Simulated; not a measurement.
# Sb: single points about a listed cell

How do energy, forces, pressure and gap of Sb change under random distortions, further strains and shifts, swapped elements, distortions that keep the symmetry, other functionals? Each case is one self-consistent run.

Method: DFT PBEsol, scalar-relativistic, plane waves, PAW.

1 further run of the same task is left out (set aside as unsound or not needed).

## Step 1: The structure to begin with

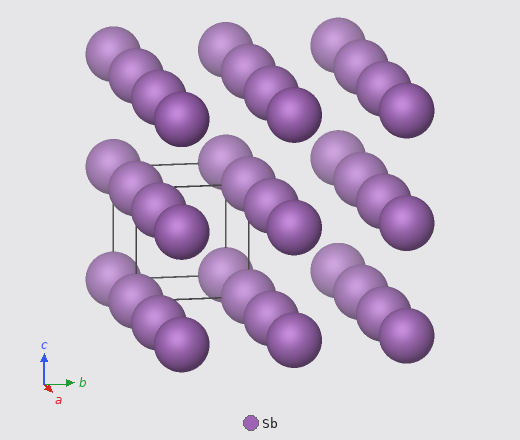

The starting structure, seen slightly off an axis (antimony purple). 3×2×2 cells are drawn. Atoms on the faces are drawn again on the opposite ones.

Structure file:

```xyz
1
Lattice="3.1600 0.0000 0.0000 0.0000 3.1600 0.0000 0.0000 0.0000 3.1600" Properties=species:S:1:pos:R:3 pbc="T T T"
Sb    0.0000    0.0000    0.0000
```

The structure comes from the Crystallography Open Database.

## Step 2: A distortion that keeps the symmetry

What differs from the listed cell: strain xx, yy, zz, yz, xz, xy = +4.3, +4.3, +4.3, +0.0, +0.0, +0.0 %.

input.yaml

```yaml
crystal:
  lattice:
    - [3.2945844, 0.0, 0.0]
    - [0.0, 3.2945844, 0.0]
    - [0.0, 0.0, 3.2945844]
  atoms:
    - { symbol: Sb, position: [0.0, 0.0, 0.0] }
basis:
  ecutwfc: 420
kpoints:
  mp_grid: { grid: [14, 14, 14] }
hamiltonian:
  xc: pbesol
scf:
  occupations: { method: gaussian, width: 0.1 }
output:
  forces: true
  stress: true
  eigenvalues: true
  populations: true
```

Run with:

```bash
dft run input.yaml --threads 1 --pin off --max-ram 1331MiB --backend cpu --events-out ev --progress --plain --runs-dir out
```

The log of the run (excerpt; [...] marks lines left out):

```text
Warning: RAYON_NUM_THREADS=1 ignored (pool sized by the plan → 1); use --threads N
[...]
Pseudopotentials: kind: paw
Pseudopotential: Sb, paw, valence charge 15, recommended cutoff 420 eV (normal), Sb.paw
Functional definition: PBEsol
[...]
Crystal: 1 atoms, lattice volume = 35.760 Å³
Basis set: ecut = 420 eV, 739 PW (Γ), exchange–correlation on 48×48×48 points (8 copies of the dense FFT grid, shifted against one another)
Bands: 12, of which v1, the nominal top of the filled ones, is band 8 counted from 1 (7 counted from 0)
Symmetry: 48 space group operations
Space group: Pm-3m (ITA 221), of the structure as read, at distance tolerance 3.3e-5 Å
k-points: 120 of 2744
[...]
SCF iter   1: F=—  HF=-6407.838686 eV  |F-HF|=—  |Δ(HF+E_count)|=         —  Δρ=2.03e-3  dr2=8.72e-4  ethr=1.77e-3  ⟨swp⟩=5.2  Hψ=8554  notcnv=0
[...]
SCF iter   6: F=-6407.837355 eV  HF=-6407.837355 eV  |F-HF|=1.67e-8  |Δ(HF+E_count)|=   2.07e-7  Δρ=7.57e-6  dr2=1.50e-8  ethr=6.67e-10  ⟨swp⟩=7.6  Hψ=7097  notcnv=0
[...]
SCF converged after 6 iterations
Free energy (F): -6407.837355 eV
[...]
E sigma→0 (E₀):  -6407.836031 eV
Entropy (-TS):   -0.002649 eV (-2.649 meV/atom)
Fermi energy:    7.207309 eV
[...]
--- Forces (eV/Å), atoms counted from 1 ---
  atom   1  Sb    -0.00000000     0.00000000     0.00000000
[...]
--- Stress (GPa, compression-positive) ---
       -8.345263       0.000000       0.000000
        0.000000      -8.345263       0.000000
        0.000000       0.000000      -8.345263
  P = ⅓ Tr σ = -8.3453 GPa (-83.453 kbar)
--- Band table (eV; the first three rows and the last of 120) ---
  k-point 0: bands = ["-21.6484", "-21.6484", "-21.5574", "-21.5574", "-21.5574", "-3.8832", "10.0710", "10.0710", "10.0710", "14.1897", "14.1897", "14.3446"]
[...]
--- Löwdin populations: 1 site ---
  site symbol       q [e]
     0     Sb     14.9743
  spilling = 0.001714 (of n_electrons = 15.000000)
```

Wall time 3.1 s (1 thread of an Arm CPU, shared host); peak memory 0.38 GiB.

Per atom:

```csv
atom,Löwdin electrons
Sb1,14.97
```

## Step 3: Random moves and strain, cell strained

What differs from the listed cell: strain xx, yy, zz, yz, xz, xy = +1.0, +2.5, +4.8, +1.9, +0.8, -1.6 %.

input.yaml

```yaml
crystal:
  lattice:
    - [3.1926112, -0.0514132, 0.0265756]
    - [-0.0514132, 3.2394108, 0.0588392]
    - [0.0265756, 0.0588392, 3.3107952]
  atoms:
    - { symbol: Sb, position: [0.0, 0.0, 0.0] }
basis:
  ecutwfc: 420
kpoints:
  mp_grid: { grid: [12, 12, 12] }
hamiltonian:
  xc: pbesol
scf:
  occupations: { method: gaussian, width: 0.1 }
output:
  forces: true
  stress: true
  eigenvalues: true
```

Run with:

```bash
dft run input.yaml --threads 1 --pin off --max-ram 1331MiB --backend cpu --events-out ev --progress --plain --runs-dir out
```

The log of the run (excerpt; [...] marks lines left out):

```text
Warning: RAYON_NUM_THREADS=1 ignored (pool sized by the plan → 1); use --threads N
[...]
Pseudopotentials: kind: paw
Pseudopotential: Sb, paw, valence charge 15, recommended cutoff 420 eV (normal), Sb.paw
Functional definition: PBEsol
[...]
Crystal: 1 atoms, lattice volume = 34.219 Å³
Basis set: ecut = 420 eV, 683 PW (Γ), exchange–correlation on 48×48×48 points (8 copies of the dense FFT grid, shifted against one another)
Bands: 12, of which v1, the nominal top of the filled ones, is band 8 counted from 1 (7 counted from 0)
Symmetry: 2 space group operations
Space group: P-1 (ITA 2), of the structure as read, at distance tolerance 3.2e-5 Å
k-points: 868 of 1728
[...]
SCF iter   1: F=—  HF=-6407.894258 eV  |F-HF|=—  |Δ(HF+E_count)|=         —  Δρ=2.18e-3  dr2=9.98e-4  ethr=1.77e-3  ⟨swp⟩=5.1  Hψ=61476  notcnv=0
[...]
SCF iter   6: F=-6407.892920 eV  HF=-6407.892920 eV  |F-HF|=3.04e-8  |Δ(HF+E_count)|=   2.70e-7  Δρ=1.01e-5  dr2=2.71e-8  ethr=6.67e-10  ⟨swp⟩=7.5  Hψ=51730  notcnv=0
[...]
SCF converged after 6 iterations
Free energy (F): -6407.892920 eV
[...]
E sigma→0 (E₀):  -6407.890956 eV
Entropy (-TS):   -0.003928 eV (-3.928 meV/atom)
Fermi energy:    7.875851 eV
[...]
--- Forces (eV/Å), atoms counted from 1 ---
  atom   1  Sb     0.00000000     0.00000000     0.00000000
[...]
--- Stress (GPa, compression-positive) ---
       -6.263755       0.420743      -0.190428
        0.420743      -7.357306      -0.464974
       -0.190428      -0.464974      -8.001245
  P = ⅓ Tr σ = -7.2074 GPa (-72.074 kbar)
--- Band table (eV; the first three rows and the last of 868) ---
  k-point 0: bands = ["-21.1197", "-21.0974", "-21.0016", "-21.0000", "-20.9981", "-3.5875", "10.2912", "10.8228", "11.1973", "14.4615", "14.9336", "15.4515"]
[...]
```

It took 15 s on 1 thread of an Arm CPU, shared host; peak memory 0.64 GiB.

## Step 4: Functional and cell changed: r2SCAN

The change: strain xx, yy, zz, yz, xz, xy = +4.6, +4.6, +4.6, +0.0, +0.0, +0.0 %.

input.yaml

```yaml
crystal:
  lattice:
    - [3.3038116, 0.0, 0.0]
    - [0.0, 3.3038116, 0.0]
    - [0.0, 0.0, 3.3038116]
  atoms:
    - { symbol: Sb, position: [0.0, 0.0, 0.0] }
basis:
  ecutwfc: 500
kpoints:
  mp_grid: { grid: [14, 14, 14] }
hamiltonian:
  xc: r2scan
scf:
  occupations: { method: gaussian, width: 0.1 }
output:
  forces: true
  stress: true
  eigenvalues: true
```

Run with:

```bash
dft run input.yaml --threads 1 --pin off --max-ram 1331MiB --backend cpu --events-out ev --progress --plain --runs-dir out
```

The log of the run (excerpt; [...] marks lines left out):

```text
Warning: RAYON_NUM_THREADS=1 ignored (pool sized by the plan → 1); use --threads N
[...]
Pseudopotentials: kind: paw
Pseudopotential: Sb, paw, valence charge 15, recommended cutoff 500 eV (meta_gga), Sb.paw
Functional definition: r2SCAN
[...]
Crystal: 1 atoms, lattice volume = 36.062 Å³
Basis set: ecut = 500 eV, 925 PW (Γ), exchange–correlation on 100×100×100 points (64 copies of the dense FFT grid, shifted against one another)
Bands: 12, of which v1, the nominal top of the filled ones, is band 8 counted from 1 (7 counted from 0)
Symmetry: 48 space group operations
Space group: Pm-3m (ITA 221), of the structure as read, at distance tolerance 3.3e-5 Å
k-points: 120 of 2744
[...]
SCF iter   1: F=—  HF=-6498.876516 eV  |F-HF|=—  |Δ(HF+E_count)|=         —  Δρ=4.34e-3  dr2=2.28e-3  dr2_τ=3.29e-4  ethr=1.77e-3  ⟨swp⟩=5.2  Hψ=8616  notcnv=0
[...]
SCF iter   6: F=-6498.878517 eV  HF=-6498.878517 eV  |F-HF|=9.09e-13  |Δ(HF+E_count)|=   2.53e-8  Δρ=1.87e-6  dr2=7.86e-10  dr2_τ=1.57e-10  ethr=2.55e-10  ⟨swp⟩=5.0  Hψ=6828  notcnv=0
[...]
SCF converged after 6 iterations
Free energy (F): -6498.878517 eV
[...]
E sigma→0 (E₀):  -6498.877344 eV
Entropy (-TS):   -0.002345 eV (-2.345 meV/atom)
Fermi energy:    7.138219 eV
[...]
--- Forces (eV/Å), atoms counted from 1 ---
  atom   1  Sb    -0.00000000     0.00000000     0.00000000
[...]
--- Stress (GPa, compression-positive) ---
       -7.715192      -0.000000       0.000000
       -0.000000      -7.715192       0.000000
        0.000000       0.000000      -7.715192
  P = ⅓ Tr σ = -7.7152 GPa (-77.152 kbar)
--- Band table (eV; the first three rows and the last of 120) ---
  k-point 0: bands = ["-22.6201", "-22.6201", "-22.5218", "-22.5218", "-22.5218", "-4.4054", "10.1411", "10.1411", "10.1411", "14.4411", "14.4411", "15.1534"]
[...]
```

It took 6.7 s on 1 thread of an Arm CPU, shared host; peak memory 0.46 GiB.

## Step 5: A distortion that keeps the symmetry

What differs from the listed cell: strain xx, yy, zz, yz, xz, xy = +4.8, +4.8, +4.8, +0.0, +0.0, +0.0 %.

input.yaml

```yaml
crystal:
  lattice:
    - [3.3122804, 0.0, 0.0]
    - [0.0, 3.3122804, 0.0]
    - [0.0, 0.0, 3.3122804]
  atoms:
    - { symbol: Sb, position: [0.0, 0.0, 0.0] }
basis:
  ecutwfc: 420
kpoints:
  mp_grid: { grid: [14, 14, 14] }
hamiltonian:
  xc: pbesol
scf:
  occupations: { method: gaussian, width: 0.1 }
output:
  forces: true
  stress: true
  eigenvalues: true
```

Run with:

```bash
dft run input.yaml --threads 1 --pin off --max-ram 1331MiB --backend cpu --events-out ev --progress --plain --runs-dir out
```

The log of the run (excerpt; [...] marks lines left out):

```text
Warning: RAYON_NUM_THREADS=1 ignored (pool sized by the plan → 1); use --threads N
[...]
Pseudopotentials: kind: paw
Pseudopotential: Sb, paw, valence charge 15, recommended cutoff 420 eV (normal), Sb.paw
Functional definition: PBEsol
[...]
Crystal: 1 atoms, lattice volume = 36.340 Å³
Basis set: ecut = 420 eV, 739 PW (Γ), exchange–correlation on 48×48×48 points (8 copies of the dense FFT grid, shifted against one another)
Bands: 12, of which v1, the nominal top of the filled ones, is band 8 counted from 1 (7 counted from 0)
Symmetry: 48 space group operations
Space group: Pm-3m (ITA 221), of the structure as read, at distance tolerance 3.3e-5 Å
k-points: 120 of 2744
[...]
SCF iter   1: F=—  HF=-6407.808006 eV  |F-HF|=—  |Δ(HF+E_count)|=         —  Δρ=2.04e-3  dr2=9.01e-4  ethr=1.77e-3  ⟨swp⟩=5.2  Hψ=8547  notcnv=0
[...]
SCF iter   6: F=-6407.806646 eV  HF=-6407.806646 eV  |F-HF|=1.37e-8  |Δ(HF+E_count)|=   1.83e-7  Δρ=6.75e-6  dr2=1.24e-8  ethr=6.67e-10  ⟨swp⟩=7.5  Hψ=7075  notcnv=0
[...]
SCF converged after 6 iterations
Free energy (F): -6407.806646 eV
[...]
E sigma→0 (E₀):  -6407.805306 eV
Entropy (-TS):   -0.002682 eV (-2.682 meV/atom)
Fermi energy:    7.003695 eV
[...]
--- Forces (eV/Å), atoms counted from 1 ---
  atom   1  Sb    -0.00000000    -0.00000000     0.00000000
[...]
--- Stress (GPa, compression-positive) ---
       -8.634573       0.000000       0.000000
        0.000000      -8.634573       0.000000
        0.000000       0.000000      -8.634573
  P = ⅓ Tr σ = -8.6346 GPa (-86.346 kbar)
--- Band table (eV; the first three rows and the last of 120) ---
  k-point 0: bands = ["-21.8423", "-21.8423", "-21.7569", "-21.7569", "-21.7569", "-3.9915", "9.8256", "9.8256", "9.8256", "13.9679", "13.9679", "14.0522"]
[...]
```

Wall time 2.4 s (1 thread of an Arm CPU, shared host); peak memory 0.39 GiB.

(Continued in part 2 of 2.)
